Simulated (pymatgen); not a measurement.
# X-ray and neutron powder patterns of CaRhO₃

CaRhO₃, orthorhombic, space group Cmcm (No. 63); a = 3.113 Å, b = 9.802 Å and c = 7.298 Å (computed by DFT). The two patterns below are simulations from the same structure, for Mo Kα radiation (0.7107 Å) and neutrons of 1.622 Å (without magnetic scattering). The axis d doesn’t depend on the wavelength, so lines of the same planes stand at the same place.

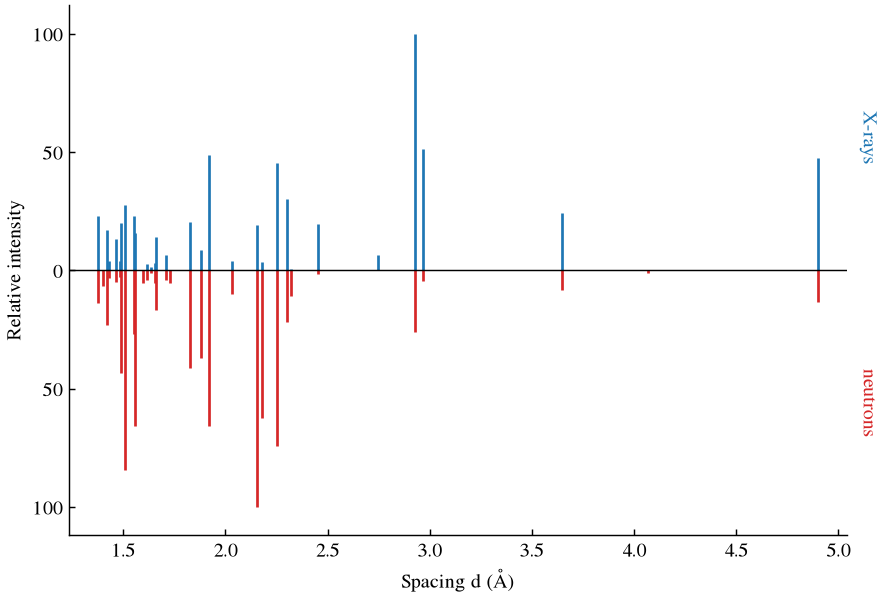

In the range that both cover, (022) (d = 2.927 Å) is the strongest line with X-rays and (131) (d = 2.154 Å) with neutrons. (131) goes from 19 % with X-rays to 100 % with neutrons. (022) goes from 100 % with X-rays to 26 % with neutrons. X-rays scatter from electrons, so Rh with 45 of them outweighs O with 8, and the atoms' scattering falls off towards small d. Neutrons scatter from nuclei, without such a fall-off, and with scattering lengths that have nothing to do with the number of electrons: 5.9 fm for Rh, 4.7 fm for Ca and 5.8 fm for O. Both patterns are scaled to their strongest line in the range shown; lines under about 0.5 % are missing.

Wall times of the underlying runs (pymatgen, CaRhO3), all on 1 thread of Arm Neoverse V1, shared host:

| run | wall time |
| --- | --- |
| X-ray powder pattern | 1.5 s |
| neutron powder pattern | 1.4 s |
